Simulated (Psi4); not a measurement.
# TPSSh/cc-pVDZ run of C3H2N2 (SMILES N#CCC#N)

What is the energy change on altering one bond length of C3H2N2 at TPSSh/cc-pVDZ? 

Program for the calculation: Psi4 1.11.

**Experimental background.**

NIST CCCBDB quotes, for the gas: dipole moment 3.73 D.

The runs below are set against these values where they give the same quantity.

### 1 The system as given

C3H2N2 has 7 atoms, charge 0, and is taken as a singlet. As SMILES, `N#CCC#N`. Geometry: relaxed at PBE0-D4/def2-TZVP.

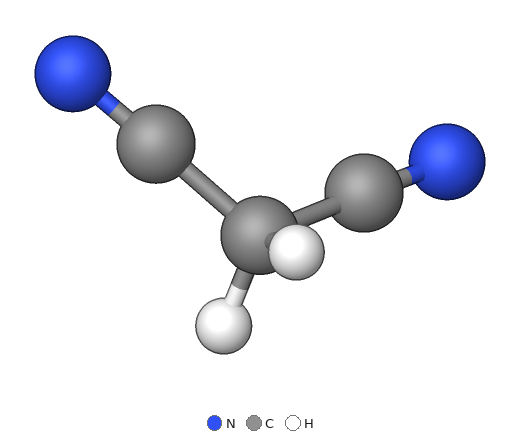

The structure, seen from a chosen angle (nitrogen blue, carbon grey, hydrogen white).

### 2 A single-point energy at TPSSh/cc-pVDZ

File c3h2n2.xyz:

```xyz
7
C3H2N2
N     -0.585650    -2.221530     0.657900
C     -0.391150    -1.105540     0.475580
C     -0.162590     0.319800     0.272420
C      0.648110     0.600020    -0.906290
N      1.284310     0.847250    -1.828590
H      0.334090     0.732850     1.155760
H     -1.127130     0.827150     0.173200
```

File run.py:

```python
import psi4

psi4.set_memory(2200000000)
psi4.set_num_threads(1)
psi4.core.set_output_file('output.dat', False)

with open('c3h2n2.xyz') as f:
    atoms = ''.join(f.readlines()[2:])
geom = psi4.geometry('0 1\n' + atoms + 'symmetry c1')

psi4.set_options({
    'basis': 'cc-pVDZ',
    'reference': 'rks',
    'puream': True,
    'e_convergence': 1e-09,
    'd_convergence': 1e-08,
    'scf_type': 'pk',
    'dft_radial_points': 99,
    'dft_spherical_points': 590,
})

e, wfn = psi4.energy("tpssh", return_wfn=True)
print(f'tpssh energy: {e:.10f} Eh')
```

Started as:

```sh
$ python run.py
```

output.dat:

```text
[...]
  Running in c1 symmetry.
[...]
  Nuclear repulsion =  125.494772489757111
[...]
  Multiplicity = 1
[...]
  Nalpha       = 17
  Nbeta        = 17
[...]
    Number of basis functions: 80
[...]
   @RKS iter   1:  -224.75974252501140   -4.97300e-01   8.68630e-03 DIIS/ADIIS
[...]
   @RKS iter  12:  -225.00382618203994   -4.83169e-13   1.27911e-09 DIIS
[...]
    Orbital Energies [Eh]
    ---------------------
    Doubly Occupied:
       1A    -14.287329     2A    -14.287325     3A    -10.241570
       4A    -10.189249     5A    -10.189233     6A     -0.922521
       7A     -0.909353     8A     -0.820480     9A     -0.579628
      10A     -0.532319    11A     -0.506124    12A     -0.372643
      13A     -0.367105    14A     -0.354941    15A     -0.350019
      16A     -0.341366    17A     -0.334563
[...]
  @RKS Final Energy:  -225.00382618203994
   => Energetics <=
    Nuclear Repulsion Energy =            125.4947724897571106
    One-Electron Energy =                -550.7363769372271918
    Two-Electron Energy =                 228.0565554311977507
    DFT Exchange-Correlation Energy =     -27.8187771657676137
    Empirical Dispersion Energy =           0.0000000000000000
    VV10 Nonlocal Energy =                  0.0000000000000000
    Total Energy =                       -225.0038261820399441
[...]
 Multipole Moments:
 ------------------------------------------------------------------------------------
     Multipole            Electronic (a.u.)      Nuclear  (a.u.)        Total (a.u.)
 ------------------------------------------------------------------------------------
 L = 1.  Multiply by 2.5417464519 to convert [e a0] to [Debye]
 Dipole X            :          0.5204280           -1.0318886           -0.5114606
 Dipole Y            :         -1.0237962            2.0298453            1.0060491
 Dipole Z            :         -0.8722112            1.7292235            0.8570122
 Magnitude           :                                                    1.4171086
[...]
```

The script printed:

```text
tpssh energy: -225.0038261820 Eh
```

It took 53 s on 1 thread of Intel Xeon Platinum 8259CL at 2.50GHz (Skylake/Cascade Lake), shared host; peak memory 1.3 GiB.

### 3 The distorted shape: energy and gradient at TPSSh/cc-pVDZ

File job.inp:

```
memory 2.2 GB

molecule {
  0 1
  N     -0.991019    -2.361647     1.247282
  C     -0.796519    -1.245657     1.064962
  C     -0.567959     0.179683     0.861802
  C      0.648110     0.600020    -0.906290
  N      1.284310     0.847250    -1.828590
  H     -0.071279     0.592733     1.745142
  H     -1.532499     0.687033     0.762582
  symmetry c1
}

set {
  basis                cc-pVDZ
  reference            rks
  puream               true
  e_convergence        1e-09
  d_convergence        1e-08
  scf_type             pk
  dft_radial_points    99
  dft_spherical_points 590
}

E, wfn = gradient('tpssh', return_wfn=True)
oeprop(wfn, 'DIPOLE', 'WIBERG_LOWDIN_INDICES', 'LOWDIN_CHARGES', title='TPSSH')
```

Started as:

```sh
$ psi4 job.inp job.out -n 1
```

job.out:

```text
[...]
  Running in c1 symmetry.
[...]
  Nuclear repulsion =  113.799789361846280
[...]
  Multiplicity = 1
[...]
  Nalpha       = 17
  Nbeta        = 17
[...]
    Number of basis functions: 80
[...]
   @RKS iter   1:  -224.63790691628611   -8.11301e-01   9.18436e-03 ADIIS/DIIS
[...]
   @RKS iter  13:  -224.90336464356514   -7.04858e-12   5.07545e-09 DIIS
[...]
    Orbital Energies [Eh]
    ---------------------
    Doubly Occupied:
       1A    -14.305884     2A    -14.277462     3A    -10.281994
       4A    -10.204602     5A    -10.191898     6A     -0.931095
       7A     -0.896006     8A     -0.792580     9A     -0.540590
      10A     -0.495610    11A     -0.460098    12A     -0.383811
      13A     -0.377847    14A     -0.356550    15A     -0.338532
      16A     -0.337460    17A     -0.335376
[...]
  @RKS Final Energy:  -224.90336464356514
   => Energetics <=
    Nuclear Repulsion Energy =            113.7997893618462797
    One-Electron Energy =                -527.4114781129583207
    Two-Electron Energy =                 216.3629295546537605
    DFT Exchange-Correlation Energy =     -27.6546054471068388
    Empirical Dispersion Energy =           0.0000000000000000
    VV10 Nonlocal Energy =                  0.0000000000000000
    Total Energy =                       -224.9033646435651406
[...]
  -Total Gradient:
     Atom            X                  Y                   Z
    ------   -----------------  -----------------  -----------------
       1        0.009179239178     0.048022715777    -0.009045334235
       2       -0.019094314762    -0.059073212356     0.022728945103
       3       -0.015771855631     0.007526348472     0.024173993648
       4        0.075849651772     0.026813596292    -0.110221027050
       5       -0.031981681491    -0.012070864559     0.046399311648
       6       -0.015941128605    -0.005168474825     0.008371232365
       7       -0.002236027427    -0.006052329157     0.017586893641
[...]
 Multipole Moments:
 ------------------------------------------------------------------------------------
     Multipole            Electronic (a.u.)      Nuclear  (a.u.)        Total (a.u.)
 ------------------------------------------------------------------------------------
 L = 1.  Multiply by 2.5417464519 to convert [e a0] to [Debye]
 Dipole X            :          0.5751177           -1.3314856           -0.7563679
 Dipole Y            :         -1.1776435            1.9262887            0.7486452
 Dipole Z            :         -0.9682869            2.1648194            1.1965325
 Magnitude           :                                                    1.6013282
[...]
```

It took 66 s on 1 thread of Intel Xeon Platinum 8259CL at 2.50GHz (Skylake/Cascade Lake), shared host; peak memory 1.3 GiB.

### 4 What came out

At TPSSh/cc-pVDZ:

```
                                                         quantity          value
                                        first shape: total energy  -225.00383 Eh
                                       first shape: dipole moment         3.60 D
                                         first shape: HOMO energy       -9.10 eV
                                         first shape: LUMO energy       -0.65 eV
                                       first shape: HOMO–LUMO gap        8.45 eV
                                    distorted shape: total energy  -224.90336 Eh
                                   distorted shape: dipole moment         4.07 D
                                     distorted shape: HOMO energy       -9.13 eV
                                     distorted shape: LUMO energy       -4.37 eV
                                   distorted shape: HOMO–LUMO gap        4.76 eV
                        distorted shape: largest force on an atom     7.017 eV/Å
energy change with the C3–C4 bond stretched from 1.458 to 2.187 Å       2.734 eV
```

**Reading.** With the C3–C4 bond stretched from 1.458 to 2.187 Å the energy rises by 2.73 eV (264 kJ/mol). The first shape isn't relaxed at this level, so the change isn't measured from a minimum. Experiment gives 3.73 D for the dipole moment (NIST CCCBDB), so the computed value is 0.13 D (3 %) too low.
